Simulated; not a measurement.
## Charge state 0 of As_S-Pd_Ga in Ga2S3 (Cc)

One charge state (0) of a complex in Ga2S3 (Cc), run in a cell of 40 host atoms with 1 S and 1 Ga taken out and 1 As and 1 Pd put in.

Program: an electronic-structure code. Level of theory: plane-wave PAW DFT, LDA; relaxation and single points of a defect supercell. Results are calculated unless marked as measured.

## (1) The structure

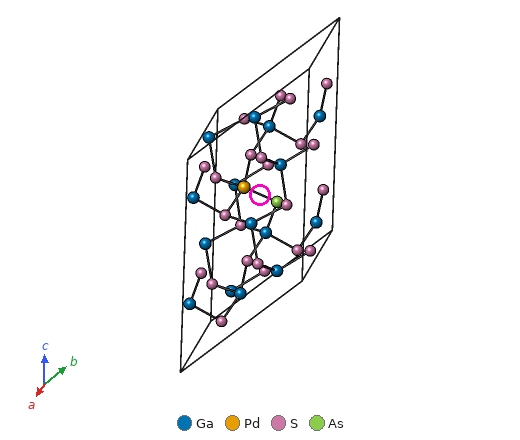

The starting structure, seen slightly off an axis (gallium blue, palladium orange, sulfur pink, arsenic green). A ring marks the centre wherever it is empty.

The cell holds 40 atoms: 15 Ga, 1 Pd, 23 S and 1 As. Its edges and angles: a = 9.365 Å, b = 9.454 Å, c = 12.612 Å, α = 47.6°, β = 89.7°, γ = 84.2°. It derives from Ga2S3 (space group Cc). Nearest the centre at fractional (0.606, 0.337, 0.641): Pd16 at 1.08 Å, As36 at 1.12 Å, Ga7 at 2.67 Å, S32 at 2.84 Å, S24 at 2.89 Å, S28 at 2.92 Å, S20 at 3.41 Å, Ga2 at 3.52 Å.

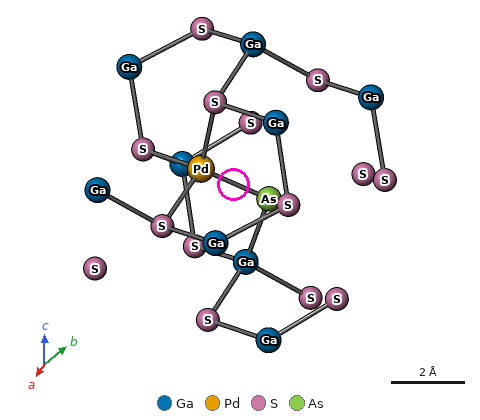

The atoms within 5 Å of the centre. A ring marks the centre wherever it is empty. Bonds to atoms that aren't drawn are left out.

The host's dielectric constants go in as inputs: principal values (6.44, 6.55, 6.71) for the electrons alone, principal values (8.73, 9.36, 13.44) with the ions, computed on the host (DFPT, LDA).

The cell's shortest repeat is 9.4 Å.

## (2) Geometry, LDA

Each atom starts 0.08 Å or so off its site in a random direction. Forces are taken at the zone centre alone.

The input, q0.relax/input.yaml:

```yaml
crystal:
  lattice:
    - [-3.55672039, 6.29346998, 5.95333938]
    - [7.37331524, 0.0, 5.91756461]
    - [10.93003563, 6.29346998, -0.03577476]
  atoms:
    - { symbol: Ga, position: [0.32585055, 0.05484746, 0.24248545] }
    - { symbol: Ga, position: [0.32585055, 0.05484746, 0.74248545] }
    - { symbol: Ga, position: [0.82585055, 0.55484746, 0.24248545] }
    - { symbol: Ga, position: [0.82585055, 0.55484746, 0.74248545] }
    - { symbol: Ga, position: [0.00751455, 0.87318346, 0.42414945] }
    - { symbol: Ga, position: [0.00751455, 0.87318346, 0.92414945] }
    - { symbol: Ga, position: [0.50751455, 0.37318346, 0.42414945] }
    - { symbol: Ga, position: [0.50751455, 0.37318346, 0.92414945] }
    - { symbol: Ga, position: [0.00622654, 0.36634124, 0.0899549] }
    - { symbol: Ga, position: [0.00622654, 0.36634124, 0.5899549] }
    - { symbol: Ga, position: [0.50622654, 0.86634124, 0.0899549] }
    - { symbol: Ga, position: [0.50622654, 0.86634124, 0.5899549] }
    - { symbol: Ga, position: [0.1600451, 0.71252269, 0.24377346] }
    - { symbol: Ga, position: [0.1600451, 0.71252269, 0.74377346] }
    - { symbol: Ga, position: [0.6600451, 0.21252269, 0.24377346] }
    - { symbol: Ga, position: [0.6600451, 0.21252269, 0.74377346] }
    - { symbol: S, position: [0.36668564, 0.12744269, 0.0318608] }
    - { symbol: S, position: [0.36668564, 0.12744269, 0.5318608] }
    - { symbol: S, position: [0.86668564, 0.62744269, 0.0318608] }
    - { symbol: S, position: [0.86668564, 0.62744269, 0.5318608] }
    - { symbol: S, position: [0.2181392, 0.77598912, 0.38331436] }
    - { symbol: S, position: [0.2181392, 0.77598912, 0.88331436] }
    - { symbol: S, position: [0.7181392, 0.27598912, 0.38331436] }
    - { symbol: S, position: [0.7181392, 0.27598912, 0.88331436] }
    - { symbol: S, position: [0.04362579, 0.44373242, 0.37583688] }
    - { symbol: S, position: [0.04362579, 0.44373242, 0.87583688] }
    - { symbol: S, position: [0.54362579, 0.94373242, 0.37583688] }
    - { symbol: S, position: [0.54362579, 0.94373242, 0.87583688] }
    - { symbol: S, position: [0.37416312, 0.61319509, 0.20637421] }
    - { symbol: S, position: [0.37416312, 0.61319509, 0.70637421] }
    - { symbol: S, position: [0.87416312, 0.11319509, 0.20637421] }
    - { symbol: S, position: [0.87416312, 0.11319509, 0.70637421] }
    - { symbol: S, position: [0.046614, 0.96963067, 0.03686751] }
    - { symbol: S, position: [0.046614, 0.96963067, 0.53686751] }
    - { symbol: S, position: [0.546614, 0.46963067, 0.03686751] }
    - { symbol: S, position: [0.546614, 0.46963067, 0.53686751] }
    - { symbol: S, position: [0.21313249, 0.30311219, 0.203386] }
    - { symbol: S, position: [0.21313249, 0.30311219, 0.703386] }
    - { symbol: S, position: [0.71313249, 0.80311219, 0.203386] }
    - { symbol: S, position: [0.71313249, 0.80311219, 0.703386] }
  supercell: [1, 1, 1]
  defects:
    - { substitution: { at: 35, symbol: As } }
    - { substitution: { at: 15, symbol: Pd } }
basis:
  ecutwfc: 420
  xc_grid: 2
hamiltonian:
  xc: lda
kpoints:
  mp_grid: { grid: [1, 1, 1] }
scf:
  occupations: { method: fixed }
  max_iter: 60
output:
  forces: true
  charged_corrections:
    epsilon: [[6.45, 0.0, -0.06], [0.0, 6.55, 0.0], [-0.06, 0.0, 6.7]]
    static_epsilon: [[9.5, 0.0, -1.74], [0.0, 9.36, 0.0], [-1.74, 0.0, 12.67]]
    defect_position: [0.605688, 0.336984, 0.640675]
relax:
  f_tol: 0.02
  max_steps: 80
  random_displacement: { amplitude: 0.08, seed: 5219 }
checkpoint:
  write: "../q0.relax.run"
  compress: false
  write_wavefunctions: true
  write_every: 100000
```

Command:

```bash
dft run input.yaml --threads 4 --pin off --max-ram 6594MiB --backend cpu --events-out ev --progress --plain --runs-dir out
```

Numbers of over 12 decimals in the logs are rounded to 6 here.

Output:

```text
[... repeated set-up lines and file paths are left out, and long positions are rounded to six places ...]
Engine: dft, aarch64-unknown-linux-gnu
Pseudopotentials: kind: paw
Pseudopotential: Ga, paw, valence charge 13, recommended cutoff 420 eV (normal), Ga.paw
Pseudopotential: Pd, paw, valence charge 18, recommended cutoff 420 eV (normal), Pd.paw
Pseudopotential: S, paw, valence charge 6, recommended cutoff 420 eV (normal), S.paw
Pseudopotential: As, paw, valence charge 15, recommended cutoff 420 eV (normal), As.paw
Functional definition: SPW92
  exchange = slater_x
  correlation = pw_c
Crystal: 40 atoms, lattice volume = 817.433 Å³
Basis set: ecut = 420 eV, 15993 PW (Γ), exchange–correlation on 128×128×180 points (8 copies of the dense FFT grid, shifted against one another)
Bands: 223, of which v1, the nominal top of the filled ones, is band 183 counted from 1 (182 counted from 0)
Symmetry: 1 space group operations
k-points: 1
Non-local potential: Ga, projectors of the file, l = 0: 2, l = 1: 2, l = 2: 3, l = 3: 1
Non-local potential: Pd, projectors of the file, l = 0: 2, l = 1: 2, l = 2: 2, l = 3: 1
Non-local potential: S, projectors of the file, l = 0: 2, l = 1: 2, l = 2: 2
Non-local potential: As, projectors of the file, l = 0: 2, l = 1: 2, l = 2: 3, l = 3: 1
PAW form: soft (Blöchl's): semilocal exchange-correlation on the pseudo side does not see the compensation charge
PAW frozen core: Ga, regenerated for the run's functional, and the local potential with it (the file was generated under x = pbe(κ = 0.804, μ = 0.219515), c = pbe(β = 0.066725))
PAW frozen core: Pd, regenerated for the run's functional, and the local potential with it (the file was generated under x = pbe(κ = 0.804, μ = 0.219515), c = pbe(β = 0.066725))
PAW frozen core: S, regenerated for the run's functional, and the local potential with it (the file was generated under x = pbe(κ = 0.804, μ = 0.219515), c = pbe(β = 0.066725))
PAW frozen core: As, regenerated for the run's functional, and the local potential with it (the file was generated under x = pbe(κ = 0.804, μ = 0.219515), c = pbe(β = 0.066725))
PAW one-centre angular grid: Ga, 590 points (default); XC on 64 Gauss nodes
PAW one-centre angular grid: Pd, 590 points (default); XC on 64 Gauss nodes
PAW one-centre angular grid: S, 110 points (default); XC on 64 Gauss nodes
PAW one-centre angular grid: As, 590 points (default); XC on 64 Gauss nodes
Initial density: superposition of atomic densities (neutral atoms: chi_scale 0, normalization atom), corrected by the library's trained network
Initial wavefunctions: pseudopotential atomic-orbital guess
Functional: x = slater, c = lda
SCF iter   1: F=—  HF=-87243.818795 eV  |F-HF|=—  |Δ(HF+E_count)|=         —  Δρ=8.96e-3  dr2=6.19e-1  ethr=1.77e-3  ⟨swp⟩=5.0  Hψ=664  notcnv=0  defer=38
preconditioner: auto → Resta (q_TF=auto, 2.386 Å⁻¹)  ε∞=4.2  [insulator: Δε(μ)=0.398 eV  Ē_g=13.562 eV  n_scr=196 (ndim 8)  ℏωp=24.2 eV  f_vac=0.016  ε∞_Penn≈4.2]
SCF iter   2: F=—  HF=-87243.670098 eV  |F-HF|=—  |Δ(HF+E_count)|=   1.49e-1  Δρ=4.17e-3  dr2=1.22e-1  ethr=1.69e-4  ⟨swp⟩=3.0  Hψ=428  notcnv=0  defer=38
SCF iter   3: F=—  HF=-87243.651734 eV  |F-HF|=—  |Δ(HF+E_count)|=   1.84e-2  Δρ=3.13e-3  dr2=1.28e-1  ethr=3.34e-5  ⟨swp⟩=3.0  Hψ=377  notcnv=0  defer=38
SCF iter   4: F=—  HF=-87243.635648 eV  |F-HF|=—  |Δ(HF+E_count)|=   1.61e-2  Δρ=7.97e-4  dr2=6.03e-3  ethr=3.34e-5  ⟨swp⟩=3.0  Hψ=376  notcnv=0  defer=38
SCF iter   5: F=—  HF=-87243.635574 eV  |F-HF|=—  |Δ(HF+E_count)|=   7.40e-5  Δρ=2.39e-4  dr2=5.65e-4  ethr=1.65e-6  ⟨swp⟩=2.0  Hψ=282  notcnv=0  defer=37
SCF iter   6: F=—  HF=-87243.635560 eV  |F-HF|=—  |Δ(HF+E_count)|=   1.49e-5  Δρ=9.01e-5  dr2=7.75e-5  ethr=1.54e-7  ⟨swp⟩=2.0  Hψ=359  notcnv=0  defer=38
SCF iter   7: F=—  HF=-87243.635562 eV  |F-HF|=—  |Δ(HF+E_count)|=   2.73e-6  Δρ=3.23e-5  dr2=1.13e-5  ethr=2.12e-8  ⟨swp⟩=2.0  Hψ=359  notcnv=0  defer=38
SCF iter   8: F=-87243.635562 eV  HF=-87243.635563 eV  |F-HF|=8.11e-7  |Δ(HF+E_count)|=   7.19e-7  Δρ=1.10e-5  dr2=1.58e-6  ethr=2.73e-9  ⟨swp⟩=4.0  Hψ=599  notcnv=0
SCF 1 converged in 8 iterations: F = -87243.635562 eV  dr2 = 1.58e-6
  greatest PAW one-centre occupation: 1.000 electrons in one spin orbital (limit 2), on the As atom at site 35 (counted from 0), in its partial waves of l = 2
relax step   1: F+E_penalty+E_count = -87243.63556216 eV  Δ(F+E_penalty+E_count) = +0.000e0 eV  max|allowed force component| = 2.854e0 eV/Å  Δτ_max = 0.0000 Å  (8 SCF iters, dr2 threshold 1.00e-5 eV, accepted)
[... the SCF cycles and remarks between the steps are left out from here to the last step ...]
relax step   2: F+E_penalty+E_count = -87245.53698109 eV  Δ(F+E_penalty+E_count) = -1.901e0 eV  max|allowed force component| = 7.370e-1 eV/Å  Δτ_max = 0.1948 Å  (7 SCF iters, dr2 threshold 1.00e-4 eV, accepted)
relax step   3: F+E_penalty+E_count = -87245.87120189 eV  Δ(F+E_penalty+E_count) = -3.342e-1 eV  max|allowed force component| = 3.320e-1 eV/Å  Δτ_max = 0.2000 Å  (7 SCF iters, dr2 threshold 3.39e-5 eV, accepted)
relax step   4: F+E_penalty+E_count = -87246.04769564 eV  Δ(F+E_penalty+E_count) = -1.765e-1 eV  max|allowed force component| = 3.283e-1 eV/Å  Δτ_max = 0.1717 Å  (7 SCF iters, dr2 threshold 7.35e-6 eV, accepted)
relax step   5: F+E_penalty+E_count = -87246.15197703 eV  Δ(F+E_penalty+E_count) = -1.043e-1 eV  max|allowed force component| = 3.142e-1 eV/Å  Δτ_max = 0.1793 Å  (6 SCF iters, dr2 threshold 2.19e-5 eV, accepted)
relax step   6: F+E_penalty+E_count = -87246.26434380 eV  Δ(F+E_penalty+E_count) = -1.124e-1 eV  max|allowed force component| = 2.336e-1 eV/Å  Δτ_max = 0.1974 Å  (6 SCF iters, dr2 threshold 9.04e-5 eV, accepted)
relax step   7: F+E_penalty+E_count = -87246.33939535 eV  Δ(F+E_penalty+E_count) = -7.505e-2 eV  max|allowed force component| = 2.820e-1 eV/Å  Δτ_max = 0.1952 Å  (6 SCF iters, dr2 threshold 3.01e-5 eV, accepted)
relax step   8: F+E_penalty+E_count = -87246.35643877 eV  Δ(F+E_penalty+E_count) = -1.704e-2 eV  max|allowed force component| = 3.406e-1 eV/Å  Δτ_max = 0.2000 Å  (6 SCF iters, dr2 threshold 4.39e-5 eV, accepted)
relax step   9: F+E_penalty+E_count = -87246.40935332 eV  Δ(F+E_penalty+E_count) = -5.291e-2 eV  max|allowed force component| = 7.295e-2 eV/Å  Δτ_max = 0.1021 Å  (5 SCF iters, dr2 threshold 1.00e-4 eV, accepted)
relax step  10: F+E_penalty+E_count = -87246.41459617 eV  Δ(F+E_penalty+E_count) = -5.243e-3 eV  max|allowed force component| = 4.348e-2 eV/Å  Δτ_max = 0.0381 Å  (7 SCF iters, accepted)
SCF iter   1: F=—  HF=-87246.417648 eV  |F-HF|=—  |Δ(HF+E_count)|=         —  Δρ=1.15e-3  dr2=5.16e-3  ethr=1.30e-5  ⟨swp⟩=5.0  Hψ=507  notcnv=0  defer=38
SCF iter   2: F=—  HF=-87246.416460 eV  |F-HF|=—  |Δ(HF+E_count)|=   1.19e-3  Δρ=5.69e-4  dr2=1.26e-3  ethr=1.41e-6  ⟨swp⟩=2.0  Hψ=426  notcnv=0  defer=38
SCF iter   3: F=—  HF=-87246.416279 eV  |F-HF|=—  |Δ(HF+E_count)|=   1.80e-4  Δρ=2.91e-4  dr2=1.07e-3  ethr=3.43e-7  ⟨swp⟩=2.0  Hψ=375  notcnv=0  defer=38
SCF iter   4: F=—  HF=-87246.416138 eV  |F-HF|=—  |Δ(HF+E_count)|=   1.41e-4  Δρ=8.23e-5  dr2=7.12e-5  ethr=2.93e-7  ⟨swp⟩=2.0  Hψ=374  notcnv=0  defer=33
SCF iter   5: F=—  HF=-87246.416887 eV  |F-HF|=—  |Δ(HF+E_count)|=   7.49e-4  Δρ=2.19e-5  dr2=5.35e-6  ethr=1.95e-8  ⟨swp⟩=2.0  Hψ=372  notcnv=0  defer=33
SCF iter   6: F=—  HF=-87246.416887 eV  |F-HF|=—  |Δ(HF+E_count)|=   7.05e-7  Δρ=7.35e-6  dr2=5.33e-7  ethr=1.46e-9  ⟨swp⟩=2.0  Hψ=369  notcnv=0  defer=33
SCF iter   7: F=-87246.416887 eV  HF=-87246.416887 eV  |F-HF|=5.28e-8  |Δ(HF+E_count)|=   3.37e-8  Δρ=2.61e-6  dr2=7.46e-8  ethr=2.73e-11  ⟨swp⟩=4.0  Hψ=772  notcnv=0
SCF 11 converged in 7 iterations: F = -87246.416887 eV  dr2 = 7.46e-8
relax step  11: F+E_penalty+E_count = -87246.41688654 eV  Δ(F+E_penalty+E_count) = -2.290e-3 eV  max|allowed force component| = 1.876e-2 eV/Å  Δτ_max = 0.0417 Å  (7 SCF iters, accepted)
NSCF: frozen V_eff on 1 k-points
the band table was solved once a step of the walk had ended and its energy, with any forces and stress, was formed, with the checks that follow a solve (967 applications of the Hamiltonian). They found nothing against the state; [...]
SCF converged after 7 iterations
Free energy (F): -87246.416887 eV
Harris-Foulkes:  -87246.416887 eV  (|F-HF|=5.28e-8)
Internal energy: -87246.416887 eV  (E = F + TS)
E sigma→0 (E₀):  -87246.416887 eV
Fermi energy:    6.553709 eV
--- Per-component energies (eV) ---
  E_band       = -1841.634609
  E_kinetic    = 4830.307546
  E_local      = -42630.312818  (includes V_loc(G=0)·N_el)
  E_nonlocal   = 6666.633997
  E_hartree    = 19484.197284
  E_xc         = -3489.437485
  E_vxc        = -3184.686229  (∫ρ·V_xc dr)
  E_paw        = -47182.295198  (= ΣΔE_a)
  E_vpaw       = -6491.978563  (= ΣTr[D̂ρ^β])
  E_aug_tail   = -0.001752  (compensation charges beyond the density's cutoff)
  E_ewald      = -24957.715166
  E_core_change = 32.206706  (= ΣΔE_core)
  E_smearing   = -0.000000  (= −TS)
  E_closure    = -0.000000  (closes the sum)
  Σ components = -87246.416887   (vs F -87246.416887, Δ=0.00e0)
--- Forces (eV/Å), atoms counted from 1 ---
  atom   1  Ga     0.00943475    -0.00240929     0.00356080
  atom   2  Ga     0.00626974     0.00807445    -0.00584137
  atom   3  Ga     0.01349568    -0.00541871    -0.00008162
  atom   4  Ga    -0.00125575    -0.01084858     0.00394718
  atom   5  Ga    -0.00665445    -0.01089021    -0.00418950
  atom   6  Ga     0.00291553    -0.01418998    -0.01674172
  atom   7  Ga     0.01080622     0.01682290    -0.00928265
  atom   8  Ga    -0.01714553     0.00043510    -0.00702866
  atom   9  Ga     0.00864567     0.00182700     0.00281586
  atom  10  Ga     0.00553196     0.00312074    -0.01743436
  atom  11  Ga    -0.00059285     0.00133419    -0.00632332
  atom  12  Ga     0.00171040    -0.00182833     0.00268225
  atom  13  Ga     0.00626758    -0.00566833    -0.01207925
  atom  14  Ga     0.00010584     0.00725606    -0.00513789
  atom  15  Ga    -0.00720462    -0.00479375     0.00122924
  atom  16  Pd     0.00806713     0.00759406     0.00541050
  atom  17  S      0.00049876     0.00358199     0.00810048
  atom  18  S     -0.00818693     0.00521665     0.00504757
  atom  19  S     -0.00445738    -0.00130999     0.01569712
  atom  20  S      0.00801434     0.00080032     0.01164458
  atom  21  S      0.00636214     0.00015193    -0.00294981
  atom  22  S     -0.00537620    -0.01094734     0.00900565
  atom  23  S      0.00894913     0.00074143    -0.00453100
  atom  24  S      0.01096438    -0.00182952    -0.00830237
  atom  25  S     -0.00427414    -0.00684242     0.00905002
  atom  26  S     -0.00675319     0.00363045     0.00658681
  atom  27  S     -0.01279143     0.00491329     0.00758784
  atom  28  S      0.00193471    -0.01202123    -0.00890775
  atom  29  S     -0.00017080    -0.00523504     0.01073363
  atom  30  S     -0.00580118    -0.00567563     0.00068460
  atom  31  S     -0.00838504     0.01605753    -0.00438769
  atom  32  S      0.00030319     0.01131162     0.01707020
  atom  33  S     -0.00942524     0.00852325     0.00650692
  atom  34  S      0.00032519     0.00170117    -0.00354289
  atom  35  S      0.00545030     0.00214022    -0.00154071
  atom  36  As    -0.01876593     0.01061547    -0.00389773
  atom  37  S     -0.01187397    -0.01157994    -0.01219353
  atom  38  S      0.01847884    -0.01048820     0.00127931
  atom  39  S     -0.00736909     0.00639922     0.00914247
  atom  40  S      0.00191514    -0.00026206    -0.00339842
  max |Σ_I F_I| component: 3.71e-5 eV/Å
--- Band table (eV) ---
  k-point 0: bands = ["-77.6742", "-43.7523", "-43.5121", "-43.2108", [... 215 left out ...] "11.8052", "11.8847", "11.9644", "12.0020"]
--- Relaxed structure (11 steps of the walk, 11 accepted, 0 SCFs on fresh bases) ---
  F+E_penalty+E_count = -87246.41688654 eV   max|allowed force component| = 1.876e-2 eV/Å
  atoms:
    - { symbol: Ga, position: [0.336247, 0.048643, 0.238299] }
    - { symbol: Ga, position: [0.337821, 0.023789, 0.744257] }
    - { symbol: Ga, position: [0.823101, 0.553263, 0.246576] }
    - { symbol: Ga, position: [0.821477, 0.570776, 0.739064] }
    - { symbol: Ga, position: [0.013507, 0.870723, 0.423341] }
    - { symbol: Ga, position: [0.003064, 0.883478, 0.921571] }
    - { symbol: Ga, position: [0.493325, 0.372900, 0.430896] }
    - { symbol: Ga, position: [0.515473, 0.371228, 0.930812] }
    - { symbol: Ga, position: [0.008876, 0.363996, 0.093524] }
    - { symbol: Ga, position: [0.023095, 0.367140, 0.588738] }
    - { symbol: Ga, position: [0.509931, 0.870349, 0.071079] }
    - { symbol: Ga, position: [0.502529, 0.866843, 0.588117] }
    - { symbol: Ga, position: [0.163146, 0.722179, 0.230332] }
    - { symbol: Ga, position: [0.150123, 0.720328, 0.745892] }
    - { symbol: Ga, position: [0.663689, 0.202236, 0.257843] }
    - { symbol: Pd, position: [0.656104, 0.195745, 0.747540] }
    - { symbol: S, position: [0.374996, 0.126998, 0.026426] }
    - { symbol: S, position: [0.355256, 0.125760, 0.521794] }
    - { symbol: S, position: [0.872348, 0.623813, 0.038611] }
    - { symbol: S, position: [0.880972, 0.620316, 0.537111] }
    - { symbol: S, position: [0.222607, 0.774436, 0.376810] }
    - { symbol: S, position: [0.211776, 0.771695, 0.890116] }
    - { symbol: S, position: [0.711355, 0.278612, 0.392013] }
    - { symbol: S, position: [0.707369, 0.311538, 0.851973] }
    - { symbol: S, position: [0.046221, 0.452830, 0.370764] }
    - { symbol: S, position: [0.036812, 0.453089, 0.874637] }
    - { symbol: S, position: [0.548613, 0.929385, 0.381599] }
    - { symbol: S, position: [0.553272, 0.918085, 0.869066] }
    - { symbol: S, position: [0.374776, 0.616113, 0.199517] }
    - { symbol: S, position: [0.368566, 0.616144, 0.722741] }
    - { symbol: S, position: [0.874832, 0.112423, 0.210042] }
    - { symbol: S, position: [0.888974, 0.124479, 0.701463] }
    - { symbol: S, position: [0.041880, 0.983480, 0.032328] }
    - { symbol: S, position: [0.050442, 0.974416, 0.530486] }
    - { symbol: S, position: [0.551624, 0.458443, 0.050516] }
    - { symbol: As, position: [0.468162, 0.443880, 0.587654] }
    - { symbol: S, position: [0.222907, 0.297765, 0.197983] }
    - { symbol: S, position: [0.252402, 0.295057, 0.696497] }
    - { symbol: S, position: [0.702985, 0.797722, 0.207500] }
    - { symbol: S, position: [0.710927, 0.827424, 0.689388] }
```

The job ended after 33 s (4 threads of Arm Neoverse V2, shared host; peak memory 0.95 GiB; 2 min of CPU time).

(Part 1 of 3 ends here.)

[Logs are printed without paths, hosts, clocks, repeated set-up lines and the standing remarks that a program may print on its own settings, such as how far it seeks lower states.]

[Hosts, paths, dates, database ids (printed as entryN), source tags and the programs' standing remarks are cut or masked in the printed files.]

[A defect's name tells the site on which it was built; relaxed atoms can leave that site.]

[For some hosts the program warned that the k-mesh of the response run may be too coarse for force constants and the static dielectric constant; such warnings are not shown here.]
